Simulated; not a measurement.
# KMnP: parallel and opposed starts, part 2 of 2

Wanted: the moments of KMnP and the energy of each order that was tried.

Plane-wave spin-polarised DFT; first run at PBEsol; each input names its own settings.

So far, largest site moment (μB): step 2 (run 1 (ferro ++)) 3.73; step 3 (start 2: antiferro +−) 3.73.

In doubt: warnings of the run leave room for a lower electronic state (steps 4, 5), so energies may not be the lowest and differences between runs may mislead.

**4. Run 3 (antiferro q=(0,1/2,0) +−+−) (continued)**

Level of this step: PBEsol; plane-wave spin-polarised DFT, collinear, default PAW files, self-consistent single point.

Site moment by atom:

```
atom  site moment (μB)
  K1              0.00
  K2              0.00
  K3              0.00
  K4              0.00
 Mn5              3.76
 Mn6             -3.76
 Mn7              3.76
 Mn8             -3.76
  P9              0.01
 P10             -0.01
 P11              0.01
 P12             -0.01
```

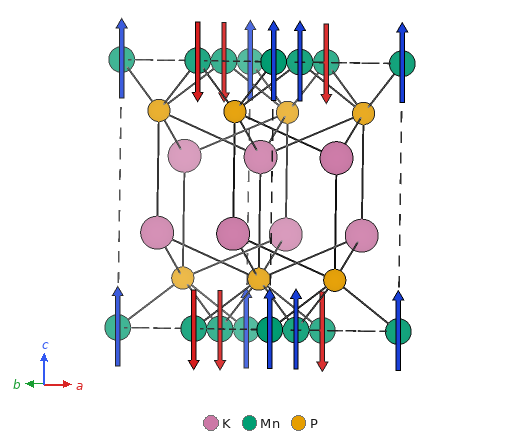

Site moment as arrows, the longest 3.76 μB. Up and down stand for the sign. Arrows give size and sign along the axis of quantisation, drawn up and down the page. The two directions have two colours. Some periodic images of atoms are drawn too.

The run ends antiferromagnetic, with moments up to 3.76 μB, 83.6 meV an atom below the first run in free energy.

**5. Start 4: antiferro q=(1/2,1/2,0) +−+−**

A self-consistent run from these starting moments shows which magnetic state they lead to.

This order needs a doubled cell of 12 atoms.

This run holds the same structure in another cell (a 4.275 → 8.550 Å, b 8.550 → 6.046 Å, γ 90.0 → 45.0°).

Input file input.yaml:

```yaml
crystal:
  lattice:
    - [8.55, 0.0, 0.0]
    - [4.275, 4.275, 0.0]
    - [0.0, 0.0, 7.668]
  atoms:
    - { symbol: K, position: [0.25, 0.0, 0.644] }
    - { symbol: K, position: [0.75, 0.0, 0.644] }
    - { symbol: K, position: [0.75, 0.5, 0.356] }
    - { symbol: K, position: [0.25, 0.5, 0.356] }
    - { symbol: Mn, position: [0.0, 0.0, 0.0], spin: 3.5 }
    - { symbol: Mn, position: [0.5, 0.0, 0.0], spin: -3.5 }
    - { symbol: Mn, position: [0.0, 0.5, 0.0], spin: 3.5 }
    - { symbol: Mn, position: [0.5, 0.5, 0.0], spin: -3.5 }
    - { symbol: P, position: [0.25, 0.0, 0.188] }
    - { symbol: P, position: [0.75, 0.0, 0.188] }
    - { symbol: P, position: [0.75, 0.5, 0.812] }
    - { symbol: P, position: [0.25, 0.5, 0.812] }
magnetization:
  spin_polarized: true
kpoints:
  mp_grid: { grid: [5, 10, 6] }
hamiltonian:
  xc: pbesol
scf:
  occupations: { method: fermi_dirac, width: 0.1 }
checkpoint:
  write: ground.run
  compress: false
  write_wavefunctions: false
  write_every: 100000
```

Command:

```console
> dft run input.yaml --threads 4 --pin off --max-ram 8192MiB --backend cpu --events-out ev --progress --plain --runs-dir out
```

Numbers of over 12 decimals in the logs are rounded to 6 here.

Output:

```text
[...]
Crystal: 12 atoms, lattice volume = 280.275 Å³
Basis set: ecut = 420 eV, 5437 PW (Γ)
Bands: 78, of which v1, the nominal top of the filled ones, is band 58 counted from 1 (57 counted from 0)
Symmetry: 8 space group operations
[...]
k-points: 72 of 300
[...]
Starting moments: Σ|m| = 14 μB on 4 of 12 sites
[...]
Free energy (F): -24502.485482 eV
[...]
Internal energy: -24502.464048 eV  (E = F + TS)
E sigma→0 (E₀):  -24502.474765 eV
Entropy (-TS):   -0.021435 eV (-1.786 meV/atom)
Fermi energy:    7.445743 eV
[...]
[key lines of the parts left out:]
SCF converged after 11 iterations
Magnetization: 0.0000 μB (58.0000 up, 58.0000 down)
```

It took 35 s on 4 threads of Intel Xeon 6975P-C (Granite Rapids), shared host; peak memory 2.2 GiB; 2.1 min of CPU time.

The run ends antiferromagnetic, with moments up to 3.75 μB, 102 meV an atom below the first run in free energy.

**6. Energies of the orders**

Lowest of the starts tried; no proof of the ground state. Ranking, by row:

```
                 typed order        final state  order kept  energy over the lowest (meV an atom)  energy (meV a magnetic atom)  largest moment (μB)  net moment (μB a cell)  atoms
                antiferro +-  antiferromagnetic         yes                                     0                             0                3.726                       0      6
antiferro q=(1/2,1/2,0) +-+-  antiferromagnetic         yes                                 43.62                         130.9                3.747                       0     12
  antiferro q=(0,1/2,0) +-+-  antiferromagnetic         yes                                 62.51                         187.5                3.755                       0     12
                    ferro ++      ferromagnetic         yes                                 146.1                         438.4                 3.73                   8.418      6
```

**7. Against a Heisenberg model**

Couplings from a run on the lowest state (constrained moments), the nearest shells, then any above a tenth of the largest J:

```
 pair  distance (Å)  mean J (meV)  range within the shell (meV)
Mn–Mn          3.02         -57.4                             0
Mn–Mn          4.28         -19.8                             0
Mn–Mn          6.05         0.412                             0
Mn–Mn          6.76        0.0444                             0
Mn–Mn          7.67       0.00574                             0
Mn–Mn          8.24        0.0469                             0
Mn–Mn          8.55         0.207                             0
Mn–Mn          8.78       0.00468                             0
```

With E = −Σ J e·e over ordered pairs, summed pair by pair out to 11.48 Å, the orders cost (meV a magnetic atom):

```
                 typed order  self-consistent  from the couplings
                antiferro +-              0.0                 0.0
antiferro q=(1/2,1/2,0) +-+-            130.9                69.5
  antiferro q=(0,1/2,0) +-+-            187.5               151.0
                    ferro ++            438.4               456.5
```

**8. What came out**

```
lowest state found                : antiferromagnetic (typed antiferro +−)
largest site moment in that state : 3.73 μB
net moment a cell in that state   : 0 μB
next state                        : antiferromagnetic, 131 meV a magnetic atom higher
```

What this shows: Of the runs that finished, the antiferromagnetic state from the start «antiferro +−» lies lowest, with moments up to 3.73 μB, 131 meV a magnetic atom below the next, another antiferromagnetic state. The moments on Mn change by no more than 1 % between the orders, so they keep their size. A coupling run on the lowest state with moments reads a negative rotation (-1.8 meV a cell at q = (0.00, 0.00, -0.50) of its cell, a point of a coarse mesh), so another order, collinear or not, may lie lower; for orders in the ranking the self-consistent energies outweigh this reading. The couplings rank the orders as the self-consistent runs do; the largest miss is 61.4 meV, on an order at 131 meV.

To bear in mind: Only free energies at a smearing of 0.1 eV are compared; with states at the Fermi level the differences shift at zero width. Only 4 distinct collinear end states were compared; further patterns, canted and longer-period orders are not in the ranking. The cell is a database entry; whether it is the phase that this substance takes at low temperature was not checked, so the results belong to this structure alone.

[Logs and program files are shortened in this print: banners, set-up blocks, solver, clock and traceback lines can be left out without a mark of their own.]

[Logs are printed without paths, hosts, clocks, repeated set-up lines and the standing remarks that a program may print on its own settings, such as how far it seeks lower states.]

[Hosts, paths, dates, database ids (printed as entryN), source tags and the programs' standing remarks are cut or masked in the printed files.]

[Where a cell is said to come from a database of computed structures, the database is the Materials Project.]
